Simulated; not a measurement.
Single-point calculation of GdCo2Ge2

The run: single-point calculation of GdCo2Ge2 (I4/mmm, 5 atoms in the cell). Method and program: DFT, PBE, plane waves, PAW, Ueff = 6 eV on Gd f, spin-polarised.

The structure derives from a Materials Project entry. Figures and captions count atoms from 1; the log counts them from 0 in places.

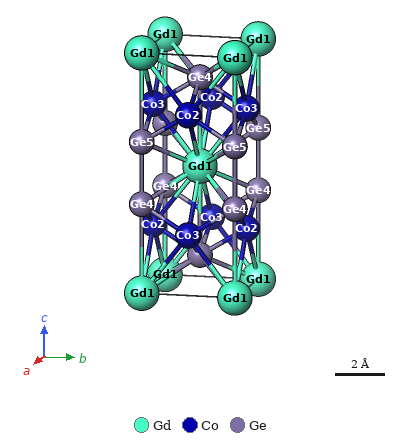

**Figure 1.** The input geometry (ball-and-stick view of the cell 2 times as large as that of the calculation, set on its symmetry axes, seen slightly off an axis; atoms are numbered from 1 in the order of the input).

The input
```yaml
crystal:
  lattice:
    - [-1.9751901181, 1.9751901181, 5.0459706757]
    - [1.9751901181, -1.9751901181, 5.0459706757]
    - [1.9751901181, 1.9751901181, -5.0459706757]
  atoms:
    - { symbol: Gd, position: [0.0, 0.0, 0.0], spin: 7.0 }
    - { symbol: Co, position: [0.25, 0.75, 0.5], spin: 1.5 }
    - { symbol: Co, position: [0.75, 0.25, 0.5], spin: 1.5 }
    - { symbol: Ge, position: [0.37005277, 0.37005277, 0.0] }
    - { symbol: Ge, position: [0.62994723, 0.62994723, 0.0] }
basis:
  ecutwfc: 300
  ecutrho_ratio: 4
kpoints:
  mp_grid: { grid: [6, 6, 6] }
hamiltonian:
  xc: pbe
  hubbard: { sites: [{ species: Gd, l: f, u_eff: 6.0 }] }
scf:
  occupations: { method: gaussian, width: 0.05 }
  lower_state_search: "off"
output:
  forces: true
  stress: true
  eigenvalues: true
  populations: true
  hubbard: { sites: [{ species: Gd, l: f }] }
magnetization:
  spin_polarized: true
checkpoint:
  read: start.run
  write: ck
  compress: false
  write_wavefunctions: false
  write_every: 100000
```

Command:
```bash
dft run input.yaml --threads 2 --pin off --max-ram 5120MiB --backend cpu --events-out ev --progress --plain --runs-dir out
```

What the program printed
```
Warning: basis.ecutwfc = 300 eV is below the records' recommended 420 eV, and the density's cutoff is lower with it unless basis.ecutrho_ratio is high enough to keep the records' density cutoff: compare with a run at a higher cutoff
Warning: basis.ecutrho_ratio = 4 (ecutrho = 1200 eV) is below the records' recommended 1680 eV
basis.fft_grid_basis auto: the FFT boxes are laid along the combinations [[1, 0, 1], [0, 1, 1], [0, 0, 1]] of the cell's own vectors, 3.950, 3.950 and 5.768 Å long. The dense box has 24×24×36 points. Along the cell's own vectors, as sized, it would have 36×36×36, 2.25 times as many. Of the 16 symmetry operations that the crystal satisfies within crystal.symmetry.tolerance (time reversal apart; of a slab, those that keep its plane) the dense box along the cell's own vectors carries 16, and the one as laid loses 12 of those. basis.fft_grid_basis: typed keeps the cell's own vectors: state it where this run's energies or levels are differenced outside the engine with another run's, or held beside a run that keeps those vectors.
Gd: projections on atomic orbitals take those of the free atom [Kr 4d10] 4f7 5s2 5p6 5d1 6s2, of charge +0.00 (hamiltonian.pseudopotentials.projection_atoms); the dataset's partial waves leave at most 2.5e-4 of an orbital's norm unspanned inside its sphere
Co: projections on atomic orbitals take those of the free atom [Ne] 3s2 3p6 3d7 4s2, of charge +0.00 (hamiltonian.pseudopotentials.projection_atoms); the dataset's partial waves leave at most 1.4e-6 of an orbital's norm unspanned inside its sphere
Ge: projections on atomic orbitals take those of the free atom [Ar] 3d10 4s2 4p2, of charge +0.00 (hamiltonian.pseudopotentials.projection_atoms); the dataset's partial waves leave at most 1.2e-6 of an orbital's norm unspanned inside its sphere
Engine: dft, x86_64-unknown-linux-gnu
Pseudopotentials: kind: paw
Pseudopotential: Gd, paw, valence charge 18, recommended cutoff 420 eV (normal), Gd.paw
Pseudopotential: Co, paw, valence charge 17, recommended cutoff 420 eV (normal), Co.paw
Pseudopotential: Ge, paw, valence charge 14, recommended cutoff 420 eV (normal), Ge.paw
Functional definition: PBE
  parameter kappa = 0.804
  parameter beta = 0.06672455060314922
  exchange = pbe_x(kappa = kappa, mu = beta*pi^2/3)
  correlation = pbe_c(beta = beta)
Crystal: 5 atoms, lattice volume = 78.745 Å³
Basis set: ecut = 300 eV, 923 PW (Γ), FFT grids on a1+a3, a2+a3, a3, exchange–correlation on 48×48×72 points (8 copies of the dense FFT grid, shifted against one another)
Bands: 54, of which v1, the nominal top of the filled ones, is band 40 counted from 1 (39 counted from 0)
Symmetry: 16 space group operations
Space group: I4/mmm (ITA 139), of the structure as read, at distance tolerance 4.3e-5 Å
Magnetic group: BNS 139.531 (UNI 1191), of the structure as read, at distance tolerance 4.3e-5 Å
k-points: 30 of 216
Non-local potential: Gd, projectors of the file, l = 0: 3, l = 1: 2, l = 2: 2, l = 3: 3
Non-local potential: Co, projectors of the file, l = 0: 3, l = 1: 2, l = 2: 3, l = 3: 1
Non-local potential: Ge, projectors of the file, l = 0: 2, l = 1: 2, l = 2: 3, l = 3: 1
PAW form: soft (Blöchl's): semilocal exchange-correlation on the pseudo side does not see the compensation charge
PAW one-centre angular grid: Gd, 590 points (default); XC on 64 Gauss nodes
PAW one-centre angular grid: Co, 590 points (default); XC on 64 Gauss nodes
PAW one-centre angular grid: Ge, 590 points (default); XC on 64 Gauss nodes
Initial density: read from a saved state, or passed on in memory by an earlier SCF of this step, an earlier step, the calling program or the single point that the run made first
Stability of the state it starts from, as read at its close in the collinear treatment: not read negative (Ritz values of 1 − χ₀K, real part plus size of imaginary part, from 0.64 to 1.2, by its mixing steps under the symmetry group of the SCF that read it); its run was given moments
Starting moments: Σ|m| = 10 μB on 3 of 5 sites; this step starts from the density that it was given
Initial wavefunctions: pseudopotential atomic-orbital guess
Functional: x = pbe(κ = 0.804, μ = 0.2195149727645171), c = pbe(β = 0.06672455060314922)
iter 1 solved again at ethr=1.24e-6 eV; its pass at ethr=3.10e-3 eV (dr2=9.89e-4 eV) is discarded
SCF iter   1: F=—  HF=-28175.595762 eV  |F-HF|=—  |Δ(HF+E_count)|=         —  Δρ=1.79e-3 (↑1.79e-3 ↓1.49e-3)  dr2=8.50e-4  dr2_m=1.41e-3  M=7.208 μB ∫|m|=7.307 μB  β_m=0.30  ethr=1.24e-6  ⟨swp⟩=3.0  Hψ=17090  notcnv=0
preconditioner: auto → Kerker (q_TF=auto, 2.735 Å⁻¹)  [metal: Δε(μ)=0.036 eV  Ē_g=16.124 eV  σ=0.050 eV  W_gap=0.38  n_scr=32 (ndim 8)  ℏωp=32.9 eV  f_vac=0.000  D(μ)=3.21/eV (n_scr^D=32)]
spin=Collinear: Kerker preconditioning applied to the charge; magnetization (m = ρ↑ − ρ↓) channel mixes plain (no charge-response kernel on spin).
SCF iter   2: F=—  HF=-28175.595861 eV  |F-HF|=—  |Δ(HF+E_count)|=   9.86e-5  Δρ=1.48e-3 (↑1.48e-3 ↓1.08e-3)  dr2=3.76e-4  dr2_m=1.01e-3  M=7.202 μB ∫|m|=7.302 μB  β_m=0.65  ethr=1.06e-6  ⟨swp⟩=1.0  Hψ=3240  notcnv=0
SCF iter   3: F=—  HF=-28175.596550 eV  |F-HF|=—  |Δ(HF+E_count)|=   6.90e-4  Δρ=1.71e-3 (↑1.19e-3 ↓1.71e-3)  dr2=4.79e-3  dr2_m=6.57e-5  M=7.190 μB ∫|m|=7.293 μB  β_m=0.28  ethr=4.70e-7  ⟨swp⟩=2.0  Hψ=5656  notcnv=0  recentre
SCF iter   4: F=—  HF=-28175.596109 eV  |F-HF|=—  |Δ(HF+E_count)|=   4.41e-4  Δρ=8.33e-4 (↑8.33e-4 ↓5.17e-4)  dr2=1.17e-4  dr2_m=3.05e-4  M=7.191 μB ∫|m|=7.295 μB  β_m=0.47  ethr=4.70e-7  ⟨swp⟩=2.0  Hψ=5653  notcnv=0
SCF iter   5: F=—  HF=-28175.596194 eV  |F-HF|=—  |Δ(HF+E_count)|=   8.45e-5  Δρ=1.19e-4 (↑1.19e-4 ↓7.90e-5)  dr2=4.01e-6  dr2_m=6.22e-6  M=7.179 μB ∫|m|=7.289 μB  β_m=0.74  ethr=1.47e-7  ⟨swp⟩=2.0  Hψ=4499  notcnv=0
SCF iter   6: F=—  HF=-28175.596197 eV  |F-HF|=—  |Δ(HF+E_count)|=   3.32e-6  Δρ=9.65e-5 (↑9.65e-5 ↓4.15e-5)  dr2=2.67e-6  dr2_m=3.27e-6  M=7.178 μB ∫|m|=7.288 μB  β_m=0.87  ethr=5.01e-9  ⟨swp⟩=2.0  Hψ=4479  notcnv=0
SCF iter   7: F=—  HF=-28175.596200 eV  |F-HF|=—  |Δ(HF+E_count)|=   2.59e-6  Δρ=3.96e-5 (↑2.26e-5 ↓3.96e-5)  dr2=2.05e-6  dr2_m=1.18e-7  M=7.176 μB ∫|m|=7.287 μB  β_m=0.93  ethr=3.34e-9  ⟨swp⟩=2.0  Hψ=5057  notcnv=0
SCF iter   8: F=-28175.596200 eV  HF=-28175.596200 eV  |F-HF|=6.16e-8  |Δ(HF+E_count)|=   9.98e-8  Δρ=7.24e-6 (↑7.24e-6 ↓5.47e-6)  dr2=8.97e-8  dr2_m=4.85e-9  M=7.175 μB ∫|m|=7.287 μB  ethr=1.25e-10  ⟨swp⟩=3.0  Hψ=11379  notcnv=0
SCF 1 converged in 8 iterations: F = -28175.596200 eV  dr2 = 8.97e-8
  greatest PAW one-centre occupation: 1.002 electrons in one spin orbital (limit 2), on the Co atom at site 2 (counted from 0), in its partial waves of l = 1
```

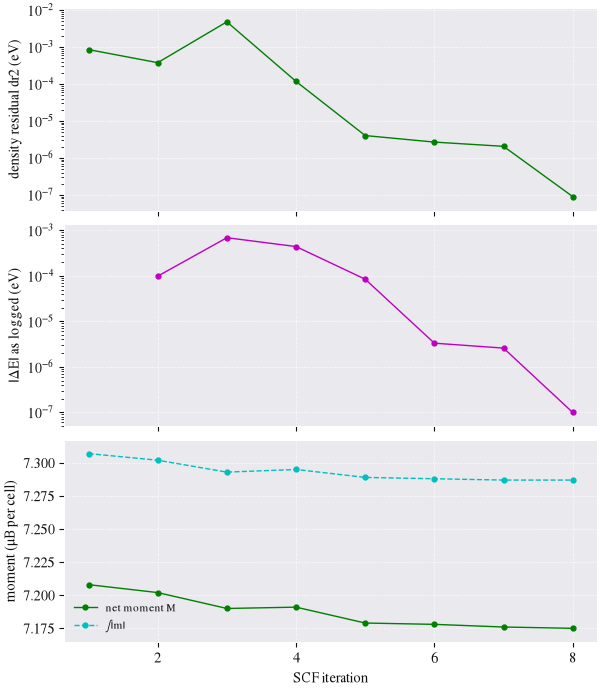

**Figure 2.** Convergence of the self-consistent field: density residual dr2, size of the energy change and magnetic moment against the SCF iteration. The residual comes down, with one marked jump up, by a factor of about 15, at step 3. The net moment stays at 7.2 μB per cell.

```
SCF converged after 8 iterations
Magnetization: 7.1750 μB (43.5875 up, 36.4125 down)
Absolute magnetization: 7.2927 μB (∫|ρ↑−ρ↓|, with the PAW one-centre terms)
Spin contamination: 0.0241 ħ² per cell (⟨S²⟩ above its minimum at these occupations)
Per-site moments (μB) at R_I (Å): [(7.081373475936916, 1.27292005851243), (-0.006722553748726599, 0.9558317516606613), (-0.006722553748726556, 0.9558317516606613), (-0.008908233298100811, 0.9558317516606613), (-0.008908233298100568, 0.9558317516606613)]
Free energy (F): -28175.596200 eV
Harris-Foulkes:  -28175.596200 eV  (|F-HF|=6.16e-8)
Internal energy: -28175.592642 eV  (E = F + TS)
E sigma→0 (E₀):  -28175.594421 eV
Entropy (-TS):   -0.003558 eV (-0.712 meV/atom)
Fermi energy:    15.774410 eV
--- Per-component energies (eV) ---
  E_band       = -673.019545
  E_kinetic    = 1546.491967
  E_local      = -12820.366301  (includes V_loc(G=0)·N_el)
  E_nonlocal   = 2079.609861
  E_hartree    = 5565.671645
  E_xc         = -706.524122
  E_vxc        = -798.132336  (∫ρ·V_xc dr)
  E_hubbard    = 0.091357  (on-site DFT+U / exact-exchange correction)
  E_vhub       = -20.882915  (the Hubbard potential's part of the band-sum identity)
  E_paw        = -13559.668167  (= ΣΔE_a)
  E_vpaw       = -1791.093223  (= ΣTr[D̂ρ^β])
  E_aug_tail   = -0.016184  (compensation charges beyond the density's cutoff)
  E_ewald      = -10280.882698
  E_smearing   = -0.003558  (= −TS)
  E_closure    = -0.000000  (closes the sum)
  Σ components = -28175.596200   (vs F -28175.596200, Δ=0.00e0)
--- Forces (eV/Å), atoms counted from 1 ---
  atom   1  Gd    -0.00000000     0.00000000     0.00000000
  atom   2  Co     0.00000000    -0.00000000     0.00000000
  atom   3  Co     0.00000000    -0.00000000     0.00000000
  atom   4  Ge     0.00000000    -0.00000000     0.23368931
  atom   5  Ge     0.00000000    -0.00000000    -0.23368931
  max |Σ_I F_I| component: 5.20e-17 eV/Å
--- Stress (GPa, compression-positive) ---
        3.107989       0.000000      -0.000000
        0.000000       3.107989       0.000000
        0.000000      -0.000000       3.707091
  P = ⅓ Tr σ = 3.3077 GPa (33.077 kbar)
--- Band table (eV; the first three rows and the last of 60) ---
  k-point 0 ↑: bands = ["-79.0854", "-79.0822", "-42.5017", "-42.5017", "-42.4502", "-42.4502", "-42.3228", "-42.3183", "-29.5326", "-8.7298", "-8.6873", "-8.6873", "-8.6337", "-8.6337", "-8.6286", "-8.6205", "-8.6083", "-8.6013", "-8.5918", "-6.8511", "-6.8387", "-6.8387", "4.1744", "7.3744", "7.5376", "7.5376", "7.5542", "7.5731", "7.5778", "7.5778", "8.2691", "10.0207", "12.7347", "12.7347", "13.1232", "13.1390", "13.7588", "13.7588", "14.5885", "14.7067", "14.8660", "14.8660", "14.9236", "15.0152", "15.5242", "18.2547", "18.2547", "18.5250", "19.9357", "20.1719", "20.6098", "20.9565", "21.1612", "21.1612"]
  k-point 1 ↑: bands = ["-79.0876", "-79.0799", "-42.5008", "-42.4862", "-42.4651", "-42.4526", "-42.3237", "-42.3167", "-29.5293", "-8.7290", "-8.6929", "-8.6873", "-8.6362", "-8.6360", "-8.6253", "-8.6211", "-8.6116", "-8.5960", "-8.5902", "-6.8873", "-6.8746", "-6.8425", "4.6718", "7.3973", "7.5357", "7.5470", "7.5493", "7.5650", "7.5709", "7.5800", "8.1441", "10.4699", "11.9657", "12.5722", "12.7413", "13.2149", "13.3309", "14.1214", "14.5159", "14.6979", "14.7113", "14.7545", "14.7586", "15.0820", "15.8200", "16.1710", "18.9791", "19.2923", "19.4152", "19.9712", "20.9501", "22.2620", "22.5087", "22.7111"]
  k-point 2 ↑: bands = ["-79.0848", "-79.0832", "-42.5032", "-42.4913", "-42.4596", "-42.4473", "-42.3239", "-42.3202", "-29.5228", "-8.7296", "-8.6986", "-8.6973", "-8.6413", "-8.6319", "-8.6124", "-8.6117", "-8.6102", "-8.6078", "-8.5878", "-6.9619", "-6.9463", "-6.8189", "5.6278", "7.3418", "7.5496", "7.5556", "7.5675", "7.5686", "7.5686", "7.5829", "8.1680", "10.3848", "11.1170", "12.2443", "12.9068", "13.4293", "13.5643", "13.7964", "14.0850", "14.1326", "14.5036", "14.5503", "14.7701", "15.1546", "15.9225", "16.0085", "19.1363", "19.3156", "19.9104", "19.9568", "20.3278", "20.8883", "21.0270", "24.8490"]
  k-point 29 ↓: bands = ["-79.1005", "-79.0918", "-42.4988", "-42.4988", "-42.4516", "-42.4516", "-42.3499", "-42.3390", "-26.3766", "-8.7408", "-8.6964", "-8.6964", "-8.6348", "-8.6348", "-8.6333", "-8.6241", "-8.6059", "-8.6007", "-8.5999", "-4.6284", "-4.5402", "-4.5402", "5.5521", "5.7269", "11.3290", "12.6308", "12.6308", "13.1756", "13.2882", "13.6142", "13.6142", "13.7050", "14.9776", "15.3900", "15.3900", "15.5345", "16.0064", "16.6906", "18.2069", "18.6176", "18.7072", "18.7072", "18.8097", "18.8792", "18.8792", "18.9583", "18.9583", "19.3338", "19.3739", "19.5712", "20.9387", "21.9076", "21.9076", "22.2988"]
Occupation matrices written to [file]
--- Löwdin populations: 5 sites ---
  site symbol       q [e]    m [muB]
     0     Gd     17.7539     7.2139
     1     Co     16.5742    -0.0079
     2     Co     16.5742    -0.0079
     3     Ge     14.3641    -0.0142
     4     Ge     14.3641    -0.0142
  spilling = 0.004619 (of n_electrons = 80.000000)
--- Occupation matrices: 1 shell (run DFT+U table (all-electron-ortho-atomic); ε = 2.44e-4) ---
  Gd0 f_4F: site group D4h (4/mmm)
  Gd0 f_4F up     Tr n = 6.9957  λ = 0.999 0.999 0.999 0.999 1.000 1.000 1.000  [xyz 1.00 B1u(1.00) | 6× z3 0.17 Eu(0.67)]
  Gd0 f_4F dn     Tr n = 0.0262  λ = 0.003 0.003 0.004 0.004 0.004 0.004 0.004  [2× x(x2-3y2) 0.39 Eu(1.00) | z3 1.00 A2u(1.00) | 4× z(x2-y2) 0.25 Eu(0.50)]
  Tr n, λ and their labels are of the run-group-symmetrised matrices; stabiliser: 16 of 32 elements of G0×{1,Θ} (closed), max defect 2.7e-15 at τ = 5.2e-5
```

File populations.tsv
```
# site	symbol	l	j	q_up	q_dn
# orbitals = lowdin
# n_electrons = 80.000000
# spilling = 0.004619
# projection_atom_Gd: [Kr 4d10] 4f7 5s2 5p6 5d1 6s2
# projection_atom_Co: [Ne] 3s2 3p6 3d7 4s2
# projection_atom_Ge: [Ar] 3d10 4s2 4p2
0	Gd	0_5S	-	0.982358	0.985416
0	Gd	0_6S	-	0.228788	0.211522
0	Gd	1_5P	-	2.992037	2.986788
0	Gd	2_5D	-	1.286764	1.055276
0	Gd	3_4F	-	6.993944	0.030972
1	Co	0_3S	-	0.985238	0.985149
1	Co	0_4S	-	0.257600	0.260891
1	Co	1_3P	-	2.996125	2.996001
1	Co	2_3D	-	4.044176	4.048988
2	Co	0_3S	-	0.985238	0.985149
2	Co	0_4S	-	0.257600	0.260891
2	Co	1_3P	-	2.996125	2.996001
2	Co	2_3D	-	4.044176	4.048988
3	Ge	0_4S	-	0.680004	0.687191
3	Ge	1_4P	-	1.496766	1.503857
3	Ge	2_3D	-	4.998216	4.998110
4	Ge	0_4S	-	0.680004	0.687191
4	Ge	1_4P	-	1.496766	1.503857
4	Ge	2_3D	-	4.998216	4.998110
```

Results in brief

| quantity | value |
| --- | --- |
| outcome | converged |
| space group (tolerance 0.01 Å) | I4/mmm (139) |
| electrons treated | 80 |
| free energy | −28175.5962 eV |
| Fermi energy | 15.774 eV |
| gap on the k-point mesh | none (metallic) |
| net moment of the cell | 7.18 μB |
| integrated absolute moment | 7.29 μB |
| pressure | 3.31 GPa |
| largest force (length of the vector) | 0.234 eV/Å |
| hardware | 2 threads of Intel Xeon @ 2.70GHz, 189 GiB of memory available, shared host |
| wall time | 8 s (CPU time 15 s) |
| peak memory | 0.57 GiB |

These settings are looser than, or depart from, a standard set-up, so the numbers are not reference values for this system. The k-point mesh is coarse (a preliminary or cheap run), so energies and forces are approximate. Warnings of the run: the cutoff is below the recommended one. DFT+U on an f shell has many self-consistent states, and spin–orbit coupling is left out here.
